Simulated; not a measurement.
# TiSi2: energy over volume and cell shape

How does the energy of TiSi2 (Cmcm, No. 63; 6 atoms in the cell) change over two coordinates at once? A grid of runs gives the map.

Program: an electronic-structure code. Level of theory: DFT PBEsol, scalar-relativistic, plane waves, PAW. These are calculated values, not measurements.

16 further runs of the same task are left out: 16 set aside as unsound or not needed.

## 1. The structure to begin with

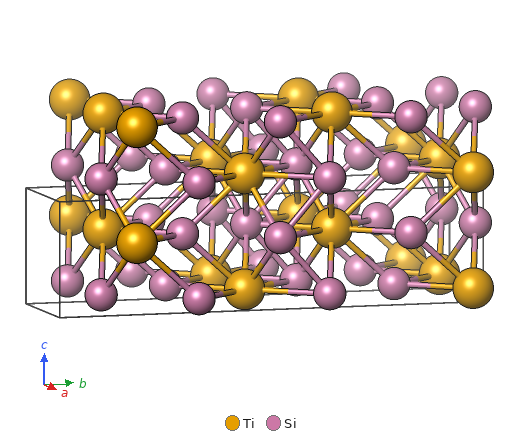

Start, viewed slightly off an axis; titanium amber, silicon pink. 2×1×2 cells are drawn. The cell drawn here is the conventional one.

As a file:

```cif
data_structure
_symmetry_space_group_name_H-M 'P 1'
_symmetry_Int_Tables_number 1
_cell_length_a 6.9859
_cell_length_b 6.9859
_cell_length_c 3.5652
_cell_angle_alpha 90.000
_cell_angle_beta 90.000
_cell_angle_gamma 150.729
_cell_volume 85.07
loop_
_atom_site_label
_atom_site_type_symbol
_atom_site_fract_x
_atom_site_fract_y
_atom_site_fract_z
_atom_site_occupancy
Ti1 Ti 0.89688 0.10312 0.75000 1
Ti2 Ti 0.10312 0.89688 0.25000 1
Si1 Si 0.55825 0.44175 0.75000 1
Si2 Si 0.44175 0.55825 0.25000 1
Si3 Si 0.24969 0.75031 0.75000 1
Si4 Si 0.75031 0.24969 0.25000 1
```

The structure comes from the Materials Project (structure only).

## 2. Probe: one point at the start

File input.yaml:

```yaml
crystal:
  lattice:
    - [1.765105025, -6.759281535, 0.0]
    - [1.765105025, 6.759281535, 0.0]
    - [0.0, 0.0, 3.56517397]
  atoms:
    - { symbol: Ti, position: [0.89688192, 0.10311808, 0.75] }
    - { symbol: Ti, position: [0.10311808, 0.89688192, 0.25] }
    - { symbol: Si, position: [0.55825145, 0.44174855, 0.75] }
    - { symbol: Si, position: [0.44174855, 0.55825145, 0.25] }
    - { symbol: Si, position: [0.24968518, 0.75031482, 0.75] }
    - { symbol: Si, position: [0.75031482, 0.24968518, 0.25] }
basis:
  ecutwfc: 520.0
kpoints:
  mp_grid: { grid: [6, 6, 6] }
hamiltonian:
  xc: pbesol
  pseudopotentials: { kind: paw, paw: { folder: soft_1 } }
scf:
  occupations: { method: gaussian, width: 0.1 }
output:
  forces: true
  stress: true
  eigenvalues: true
```

The run is started by

```bash
$ dft run input.yaml --threads 4 --pin off --max-ram 8192MiB --backend cpu --events-out ev --progress --plain --runs-dir out
```

The log of the run, cut to the lines that bear on the results:

```text
[...]
SCF converged after 7 iterations
Free energy (F): -7437.796956 eV
[...]
E sigma→0 (E₀):  -7437.791956 eV
Entropy (-TS):   -0.009999 eV (-1.667 meV/atom)
Fermi energy:    12.829706 eV
[...]
--- Forces (eV/Å), atoms counted from 1 ---
  atom   1  Ti     0.00000000    -0.03773612     0.00000000
  atom   2  Ti     0.00000000     0.03773612     0.00000000
  atom   3  Si     0.00000000    -0.22792013     0.00000000
  atom   4  Si     0.00000000     0.22792013     0.00000000
  atom   5  Si     0.00000000     0.04038223     0.00000000
  atom   6  Si     0.00000000    -0.04038223     0.00000000
[...]
--- Stress (GPa, compression-positive) ---
       -2.109905       0.000000       0.000000
        0.000000      -2.454627       0.000000
        0.000000       0.000000      -1.945907
  P = ⅓ Tr σ = -2.1701 GPa (-21.701 kbar)
--- Band table (eV; the first three rows and the last of 52) ---
  k-point 0: bands = ["-43.7177", "-43.7081", "-20.1881", "-20.1458", "-20.1328", "-20.1325", "-20.1058", "-20.0978", "-0.2467", "1.9674", "4.2938", "9.4217", "9.7445", "9.9246", "10.2469", "10.2827", "10.6564", "10.7455", "10.7634", "13.3116", "13.5499", "13.6665", "13.7252", "14.1894", [...]
[...]
```

Wall time 5 s (4 threads of Arm Neoverse N1, shared host); peak memory 0.49 GiB.

The probe gives pressure -2.2 GPa, largest force 0.23 eV/Å, gap on this mesh none (metal). By this gap the next run takes a mesh of 10×10×10.

[end of part 1 of 4]
